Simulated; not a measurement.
Single-point calculation, with input and output: GaP

System: GaP (slab, 6 atoms in the cell).
Method: DFT PBE, scalar-relativistic, plane waves, PAW, no spin polarisation.

The structure derives from an entry of the Crystallography Open Database. It belongs to a series of runs on one base structure; here: the substrate alone at its places in the stack. Figures and captions count atoms from 1; the log counts them from 0 in places.

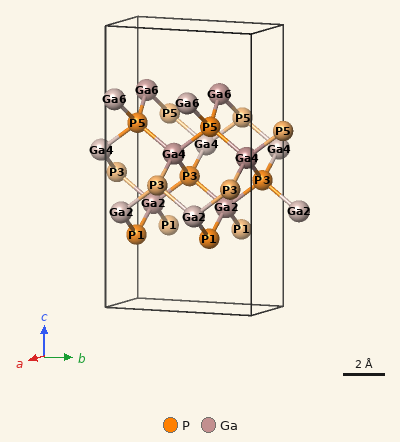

**Figure 1.** The input geometry (ball-and-stick view of the 1 × 2 repeat of the cell, with the vacuum cut short, seen slightly off an axis; neighbours outside the cell are drawn fainter; atoms are numbered from 1 in the order of the input). An atom can appear more than once, as a periodic image. Near neighbours in the periodic cell (some may lie outside the picture): P has 2 Ga at 2.35 to 2.36 Å; Ga has 4 P at 2.35 to 2.42 Å; P has 4 Ga at 2.36 to 2.42 Å; Ga has 2 P at 2.41 Å.

**The input**
```yaml
crystal:
  lattice:
    - [3.8926748905, 0.0, 0.0]
    - [0.0, 3.8926748905, 0.0]
    - [0.0, 0.0, 31.9528502068]
  atoms:
    - { symbol: P, position: [-0.296212343, 0.2940890013, 0.229297249] }
    - { symbol: Ga, position: [0.2038851535, 0.3039902189, 0.270768829] }
    - { symbol: P, position: [0.2033809272, -0.1971468917, 0.3154437962] }
    - { symbol: Ga, position: [-0.2966198006, -0.1917074392, 0.3572672998] }
    - { symbol: P, position: [-0.2973189659, 0.3078955962, 0.401867067] }
    - { symbol: Ga, position: [0.2023116914, 0.2119112712, 0.4445934654] }
basis:
  ecutwfc: 420
kpoints:
  mp_grid: { grid: [9, 9, 1] }
hamiltonian:
  xc: pbe
scf:
  occupations: { method: gaussian, width: 0.1 }
output:
  forces: true
  stress: true
  eigenvalues: true
  write_density: true
  write_potential: true
  elf: true
  volumetric_format: npy
efield:
  axis: 3
  dipole_correction: true
  ramp_width: 0.04
```

Run on 4 threads of Intel Xeon (Granite Rapids), 192 GiB of memory available, shared host.

Run as:
```bash
dft run input.yaml --threads 4 --pin off --max-ram 10240MiB --backend cpu --events-out ev --progress --plain --runs-dir out
```

**What the program printed**
```
Engine: dft, x86_64-unknown-linux-gnu
Pseudopotentials: kind: paw
Pseudopotential: P, paw, valence charge 5, recommended cutoff 420 eV (normal), P.paw
Pseudopotential: Ga, paw, valence charge 13, recommended cutoff 420 eV (normal), Ga.paw
Functional definition: PBE
  parameter kappa = 0.804
  parameter beta = 0.06672455060314922
  exchange = pbe_x(kappa = kappa, mu = beta*pi^2/3)
  correlation = pbe_c(beta = beta)
Crystal: 6 atoms, lattice volume = 484.179 Å³
Basis set: ecut = 420 eV, 9563 PW (Γ), exchange–correlation on 54×54×432 points (8 copies of the dense FFT grid, shifted against one another)
Bands: 33, of which v1, the nominal top of the filled ones, is band 27 counted from 1 (26 counted from 0)
Symmetry: 1 space group operations
Space group: P1 (ITA 1), of the structure as read, at distance tolerance 7.9e-5 Å
k-points: 41 of 81 (time reversal used)
Non-local potential: P, projectors of the file, l = 0: 2, l = 1: 2, l = 2: 2
Non-local potential: Ga, projectors of the file, l = 0: 2, l = 1: 2, l = 2: 3, l = 3: 1
PAW form: soft (Blöchl's): semilocal exchange-correlation on the pseudo side does not see the compensation charge
PAW one-centre angular grid: P, 110 points (default); XC on 64 Gauss nodes
PAW one-centre angular grid: Ga, 590 points (default); XC on 64 Gauss nodes
Initial density: superposition of atomic densities (neutral atoms: chi_scale 0, normalization atom), corrected by the library's trained network
Initial wavefunctions: pseudopotential atomic-orbital guess
Functional: x = pbe(κ = 0.804, μ = 0.2195149727645171), c = pbe(β = 0.06672455060314922)
SCF iter   1: F=—  HF=-13615.167336 eV  |F-HF|=—  |Δ(HF+E_count)|=         —  Δρ=1.99e-3  dr2=1.84e-1  ethr=1.77e-3  p=0.131 e·Å  D=4.88e-2 V/Å  ΔV_dip=-1.56 eV  dr2_dipole=3.92e-2  V_vac-E_F(+/−)=4.65/6.21 eV  ⟨swp⟩=11.1  Hψ=8031  notcnv=0
efield: sawtooth ramp at fractional position 0.8169 (placed from the atoms, in the widest stretch of the axis that holds none; the zero of the levels goes with the place), width 0.0400; the density the first Hamiltonian is built on has a dipole p = 0.131 e·Å; the dipole correction subtracts the counter field D = 4.88e-2 V/Å, which shifts the + side's vacuum level by -1.56 eV against the − side's; the planar-averaged density in the ramp window peaks in size at 1.9e-6 e/Å³
preconditioner: auto → LDOS  [metal: Δε(μ)=0.023 eV  Ē_g=12.942 eV  σ=0.100 eV  W_gap=0.13  n_scr=62 (ndim 8)  ℏωp=12.4 eV  f_vac=0.673  D(μ)=3.59/eV (n_scr^D=10)  β→1.0]
SCF iter   2: F=—  HF=-13615.153619 eV  |F-HF|=—  |Δ(HF+E_count)|=   1.37e-2  Δρ=1.24e-3  dr2=1.12e-2  ethr=3.40e-4  p=0.133 e·Å  D=4.97e-2 V/Å  ΔV_dip=-1.59 eV  dr2_dipole=6.21e-4  V_vac-E_F(+/−)=4.59/6.18 eV  ⟨swp⟩=2.8  Hψ=2707  notcnv=0  defer=41
SCF iter   3: F=—  HF=-13615.152661 eV  |F-HF|=—  |Δ(HF+E_count)|=   9.58e-4  Δρ=7.76e-4  dr2=3.79e-3  ethr=2.08e-5  p=0.135 e·Å  D=5.04e-2 V/Å  ΔV_dip=-1.61 eV  dr2_dipole=1.04e-5  V_vac-E_F(+/−)=4.59/6.20 eV  ⟨swp⟩=2.0  Hψ=2446  notcnv=0  defer=41
SCF iter   4: F=—  HF=-13615.150640 eV  |F-HF|=—  |Δ(HF+E_count)|=   2.02e-3  Δρ=2.60e-4  dr2=7.50e-4  ethr=7.02e-6  p=0.135 e·Å  D=5.04e-2 V/Å  ΔV_dip=-1.61 eV  dr2_dipole=1.10e-6  V_vac-E_F(+/−)=4.58/6.19 eV  ⟨swp⟩=2.0  Hψ=2413  notcnv=0  defer=41
SCF iter   5: F=—  HF=-13615.150598 eV  |F-HF|=—  |Δ(HF+E_count)|=   4.14e-5  Δρ=1.49e-4  dr2=4.58e-4  ethr=1.39e-6  p=0.136 e·Å  D=5.07e-2 V/Å  ΔV_dip=-1.62 eV  dr2_dipole=6.90e-5  V_vac-E_F(+/−)=4.56/6.18 eV  ⟨swp⟩=3.0  Hψ=2477  notcnv=0  defer=41
SCF iter   6: F=—  HF=-13615.150547 eV  |F-HF|=—  |Δ(HF+E_count)|=   5.09e-5  Δρ=6.51e-5  dr2=1.30e-4  ethr=8.49e-7  p=0.136 e·Å  D=5.09e-2 V/Å  ΔV_dip=-1.63 eV  dr2_dipole=1.84e-5  V_vac-E_F(+/−)=4.56/6.18 eV  ⟨swp⟩=2.6  Hψ=2309  notcnv=0  defer=41
SCF iter   7: F=—  HF=-13615.150535 eV  |F-HF|=—  |Δ(HF+E_count)|=   1.25e-5  Δρ=2.87e-5  dr2=1.93e-5  ethr=2.41e-7  p=0.136 e·Å  D=5.09e-2 V/Å  ΔV_dip=-1.63 eV  dr2_dipole=3.02e-6  V_vac-E_F(+/−)=4.55/6.18 eV  ⟨swp⟩=2.1  Hψ=1581  notcnv=0  defer=41
SCF iter   8: F=—  HF=-13615.150465 eV  |F-HF|=—  |Δ(HF+E_count)|=   6.96e-5  Δρ=1.24e-5  dr2=1.75e-6  ethr=3.58e-8  p=0.136 e·Å  D=5.09e-2 V/Å  ΔV_dip=-1.63 eV  dr2_dipole=6.82e-8  V_vac-E_F(+/−)=4.55/6.18 eV  ⟨swp⟩=2.0  Hψ=2457  notcnv=0  defer=39
SCF iter   9: F=—  HF=-13615.150465 eV  |F-HF|=—  |Δ(HF+E_count)|=   3.03e-9  Δρ=5.53e-6  dr2=4.93e-7  ethr=3.24e-9  p=0.136 e·Å  D=5.09e-2 V/Å  ΔV_dip=-1.63 eV  dr2_dipole=3.55e-8  V_vac-E_F(+/−)=4.56/6.18 eV  ⟨swp⟩=2.0  Hψ=2431  notcnv=0  defer=39
SCF iter  10: F=-13615.150465 eV  HF=-13615.150465 eV  |F-HF|=1.76e-8  |Δ(HF+E_count)|=   4.19e-8  Δρ=2.28e-6  dr2=9.87e-8  ethr=1.85e-10  p=0.136 e·Å  D=5.08e-2 V/Å  ΔV_dip=-1.62 eV  dr2_dipole=6.70e-11  V_vac-E_F(+/−)=4.56/6.18 eV  ⟨swp⟩=18.6  Hψ=14521  notcnv=0
SCF 1 converged in 10 iterations: F = -13615.150465 eV  dr2 = 9.87e-8
  greatest PAW one-centre occupation: 0.995 electrons in one spin orbital (limit 2), on the Ga atom at site 5 (counted from 0), in its partial waves of l = 2
```

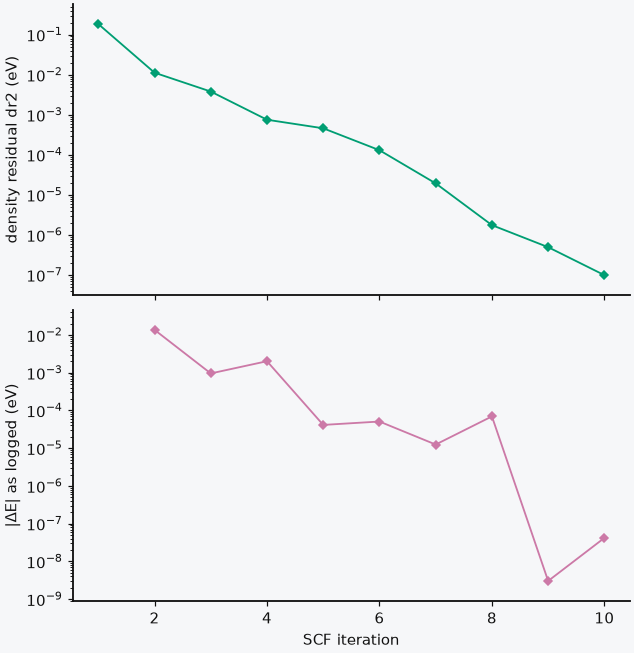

**Figure 2.** Convergence of the self-consistent field: density residual dr2 and size of the energy change against the SCF iteration. The residual falls at every step.

```
WARN: The output density's exchange-correlation potential varies sharply where the density is thin. Do not read a vacuum level from v_tot or v_xc, or from such a field of the output density. On a cell that repeats whose density bears no net charge and no dipole along the vacuum's axis use v_es (v_loc + v_h of the components); under efield.dipole_correction with no amplitude use v_es + v_field, which holds any external_charges[].barrier, or the levels of the report's work_function block, which leave it out; under a non-zero efield.amplitude the vacuum is tilted and has no level; on a cell that repeats and bears such a dipole with no correction it is tilted too, and efield.dipole_correction with no amplitude gives each side of its ramp a level where efield: is served; in a cell that repeats whose density bears a net charge (total_charge, or a fill off its count) it is curved and has none; of a slab under crystal.periodic whose density bears no net charge use v_es, which has a level on each side, short of where the two are joined; of another it falls or rises all the way out and has none; of a slab beside external_charges read slab_vacuum_level instead, which it has where they leave it neutral. The grid or the basis barely resolves most such structure, and the values can differ between equally converged runs; as a rule a tighter scf.convergence.dr2_threshold does not remove it. Where the density itself ripples (under the LDA too) a higher basis.ecutwfc lessens it. The files hold the spikes' plane waves up to the density's cutoff. Files: v_tot_of_output_density and the like, and their columns of v_z.tsv (output.write_potential); v_xc_of_output_density and the like, and their columns of v_comp_z.tsv (output.write_potential_components). Measured: with its Gaussian average of σ = 0.25 Å subtracted twice, the exchange-correlation potential is over 0.1 eV at 7 of the grid points where the equally averaged density (valence and model cores) is under 1e-3 e/Å³, and 0.129 eV at the most among them, at an averaged density of 8.6e-4 e/Å³. The input density's (outcome.potential() and, of a run that writes arrays, v_tot and v_xc) is over 0.1 eV, so measured, at 8 points of its own thin density, 0.129 eV at the most. See output.write_potential in the manual, Limitations
SCF converged after 10 iterations
Free energy (F): -13615.150465 eV
Harris-Foulkes:  -13615.150465 eV  (|F-HF|=1.76e-8)
Internal energy: -13615.133146 eV  (E = F + TS)
E sigma→0 (E₀):  -13615.141806 eV
Entropy (-TS):   -0.017319 eV (-2.887 meV/atom)
Fermi energy:    -2.237954 eV
Dipole field:    D = 0.050820 V/Å  (p = 0.135981 e·Å, saw-weighted, corrected)
Work function:   Φ+ = 4.5572 eV   Φ− = 6.1810 eV
Levels:          The Fermi level and band energies are counted from a zero that moves with the ramp; work functions are not
--- Per-component energies (eV) ---
  E_band       = -662.432662
  E_kinetic    = 549.255323
  E_local      = -57896.613881  (includes V_loc(G=0)·N_el)
  E_nonlocal   = 1372.558481
  E_hartree    = 28455.719423
  E_xc         = -387.287341
  E_vxc        = -349.807917  (∫ρ·V_xc dr)
  E_paw        = -7669.961505  (= ΣΔE_a)
  E_vpaw       = -1248.524234  (= ΣTr[D̂ρ^β])
  E_aug_tail   = -0.000313  (compensation charges beyond the density's cutoff)
  E_efield     = 0.003455  (sawtooth field / dipole correction)
  E_vefield    = -0.776068  (∫n·V_field dr)
  E_ewald      = 21961.193211
  E_smearing   = -0.017319  (= −TS)
  E_closure    = 0.000000  (closes the sum)
  Σ components = -13615.150465   (vs F -13615.150465, Δ=0.00e0)
--- Forces (eV/Å), atoms counted from 1 ---
  atom   1  P      0.00138108    -0.02167989     0.04710958
  atom   2  Ga    -0.00324711     0.03215484    -0.13178821
  atom   3  P      0.00085279    -0.01951020     0.08844979
  atom   4  Ga    -0.00079803     0.03375518     0.00829698
  atom   5  P     -0.00808643     0.12044682    -0.00611192
  atom   6  Ga     0.00989759    -0.14520616    -0.00595380
  max |Σ_I F_I| component: 3.94e-5 eV/Å
--- Stress (GPa, compression-positive) ---
       -0.021468      -0.000780       0.006049
       -0.000780      -0.671109      -0.068705
        0.006049      -0.068705       0.009364
  P = ⅓ Tr σ = -0.2277 GPa (-2.277 kbar)
--- Band table (eV; the first three rows and the last of 41) ---
  k-point 0: bands = ["-16.9316", "-16.8561", "-16.8383", "-16.8369", "-16.7990", "-16.7620", "-16.7597", "-16.7431", "-16.7103", "-16.6848", "-16.3355", "-16.2847", "-16.2426", "-16.2167", "-16.1682", "-14.1579", "-13.0591", "-11.5755", "-8.1298", "-5.9435", "-4.5171", "-4.4061", "-3.5177", "-3.4697", "-3.2599", "-2.4959", "-1.8400", "-1.2418", "-0.4070", "-0.1434", "0.5046", "0.7973", "1.2188"]
  k-point 1: bands = ["-16.9299", "-16.8632", "-16.8366", "-16.8330", "-16.7978", "-16.7637", "-16.7599", "-16.7434", "-16.7104", "-16.6849", "-16.3343", "-16.2876", "-16.2424", "-16.2159", "-16.1695", "-14.0622", "-12.9870", "-11.5660", "-8.0763", "-6.1647", "-4.6488", "-4.4439", "-4.3415", "-3.4759", "-2.8135", "-2.5078", "-2.1221", "-1.3803", "-0.2749", "0.3847", "0.5788", "0.8046", "1.5923"]
  k-point 2: bands = ["-16.9278", "-16.8738", "-16.8357", "-16.8251", "-16.7949", "-16.7680", "-16.7597", "-16.7443", "-16.7107", "-16.6851", "-16.3352", "-16.2904", "-16.2419", "-16.2138", "-16.1728", "-13.7857", "-12.7931", "-11.5688", "-7.9714", "-6.7780", "-5.5036", "-4.7806", "-4.2350", "-3.3701", "-2.7664", "-2.5561", "-2.4943", "-1.7392", "-0.3253", "0.2957", "0.6644", "1.2999", "2.2466"]
  k-point 40: bands = ["-16.9048", "-16.8938", "-16.8497", "-16.8087", "-16.7956", "-16.7769", "-16.7559", "-16.7527", "-16.7386", "-16.6518", "-16.3065", "-16.2977", "-16.2753", "-16.1832", "-16.1820", "-12.7957", "-12.3992", "-10.9810", "-8.6208", "-8.2523", "-7.4996", "-5.0019", "-4.2678", "-4.1095", "-3.6516", "-3.0009", "-2.5394", "-1.2936", "0.5566", "0.8859", "1.3689", "1.6556", "2.4702"]
```

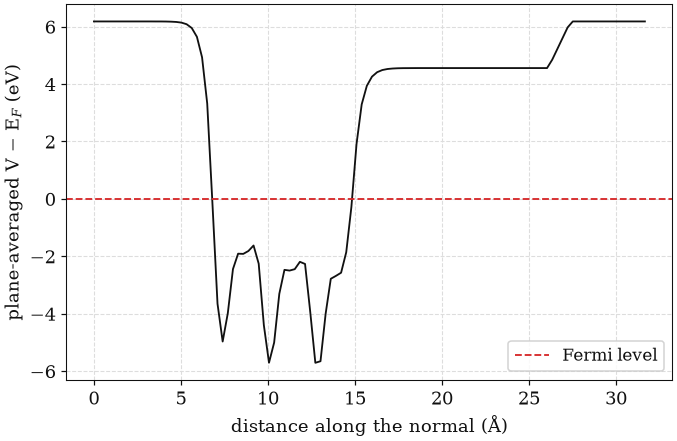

**Figure 3.** Plane average of the electrostatic potential energy of an electron across the cell, from the Fermi level. The vacuum level lies 4.56 eV above the Fermi level on the upper side and 6.18 eV on the lower.

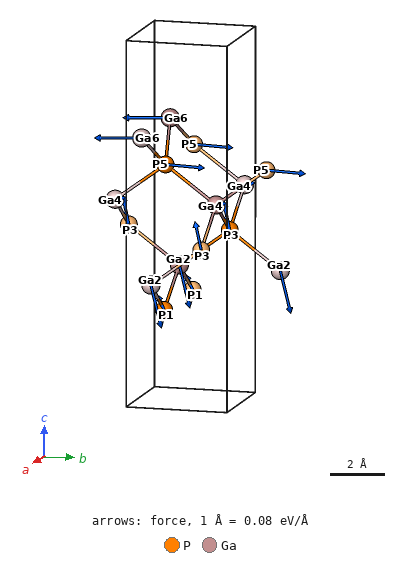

**Figure 4.** Forces on the atoms as blue arrows (ball-and-stick view of the cell of the calculation, with the vacuum cut short, seen slightly off an axis; neighbours outside the cell are drawn fainter; atoms are numbered from 1 in the order of the input). The largest act on Ga6 (0.15 eV/Å); Ga2 (0.14 eV/Å); P5 (0.12 eV/Å); P3 (0.09 eV/Å), among others. The geometry is not a stationary point of this energy.

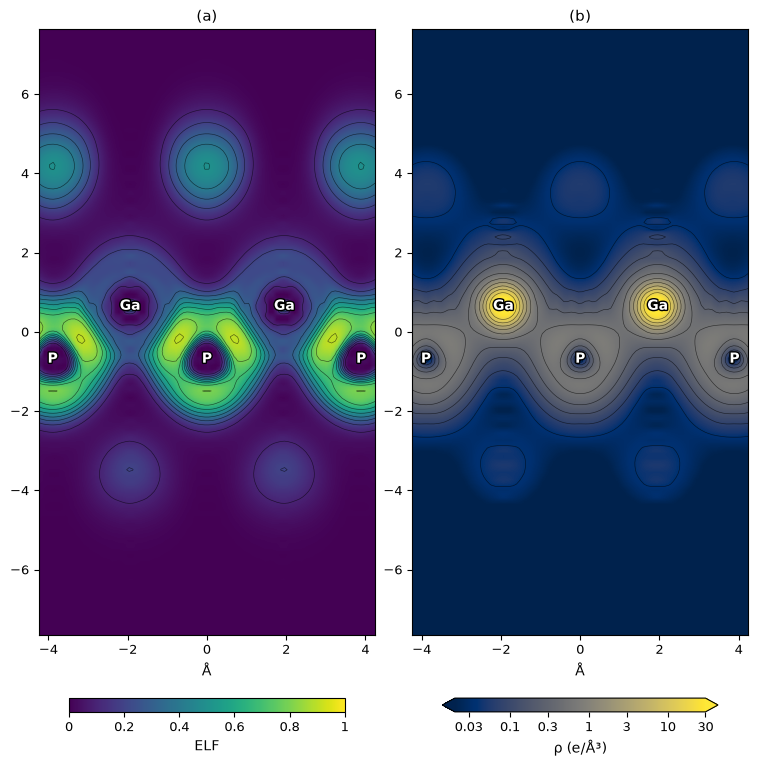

**Figure 5.** (a) electron localisation function; (b) valence charge density (pseudo) on the (010) plane of the calculation cell, a cut from vacuum to vacuum. Ga–P (2.36 Å): the density is about 0.54 e/Å³ at the midpoint; the ELF is about 0.75 at the midpoint. The density dies away to nearly zero in the vacuum. Core electrons are frozen (PAW), so the fields are smoothed inside the atomic spheres.

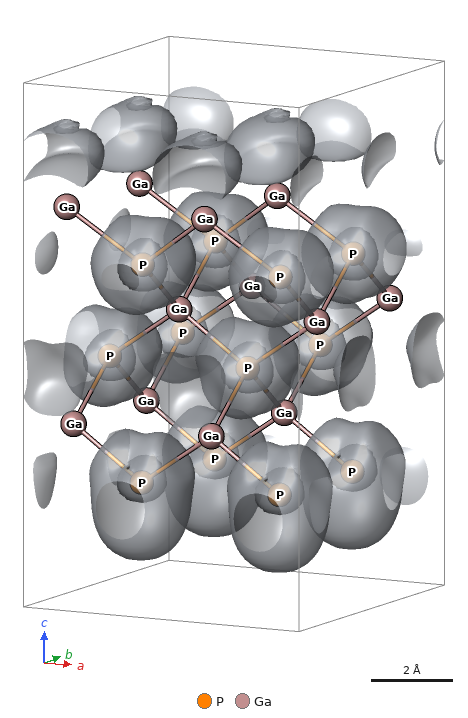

**Figure 6.** Isosurface of the ELF at 0.65 (grey), seen slightly off an axis. Core shells and regions of very low density are left out. Sticks mark near contacts. Values along the shortest contacts: Ga–P (2.35 Å): the ELF is about 0.75 at the midpoint. Ga–P (2.41 Å): the ELF is about 0.70 at the midpoint.

**Summary**

```tsv
quantity	value
outcome	converged
electrons treated	54
free energy	−13615.1505 eV
work function, top face	4.56 eV
work function, bottom face	6.18 eV
Fermi energy	−2.238 eV
gap on the k-point mesh	none (metallic)
work function (upper face)	4.56 eV
largest force (length of the vector)	0.146 eV/Å
wall time	13 s (CPU time 50 s)
peak memory	1.1 GiB
```

Warnings of the run: the exchange-correlation potential is rough where the density is thin.
